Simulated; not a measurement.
# Counting the atoms in a cell of WC

WC in the tetragonal space group P4/nmm, a = 3.034 Å and c = 4.463 Å. Cell and atoms were relaxed with PBEsol.

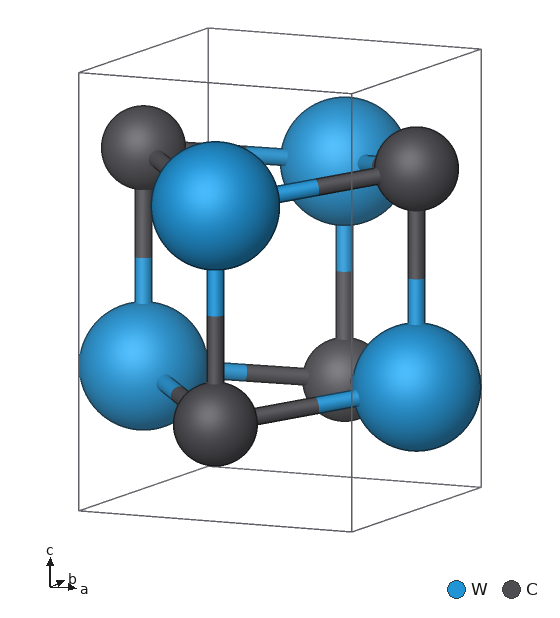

An atom on a face belongs half to this cell, one on an edge a quarter and one at a corner an eighth, since the neighbouring cells share it. That gives:

| element | place | drawn | share of each | atoms |
| --- | --- | --- | --- | --- |
| W | on a face | 4 | 1/2 | 2 |
| C | on a face | 4 | 1/2 | 2 |

So the cell holds 2 W and 2 C, which is two formula units of WC.

Its volume is 41.09 Å³ and the atoms in it weigh 391.70 u, so the density is 391.70 × 1.6605 / 41.09 = 15.83 g/cm³.

The structure is taken as given: this run doesn't tell whether it is the form that the compound takes at room conditions.

Cost of the run (cell relaxation, PBEsol, WC, 4 atoms, k-mesh 14×14×10, cutoff 420 eV): 29 s of wall time on 4 threads of Arm Neoverse V1, shared host.
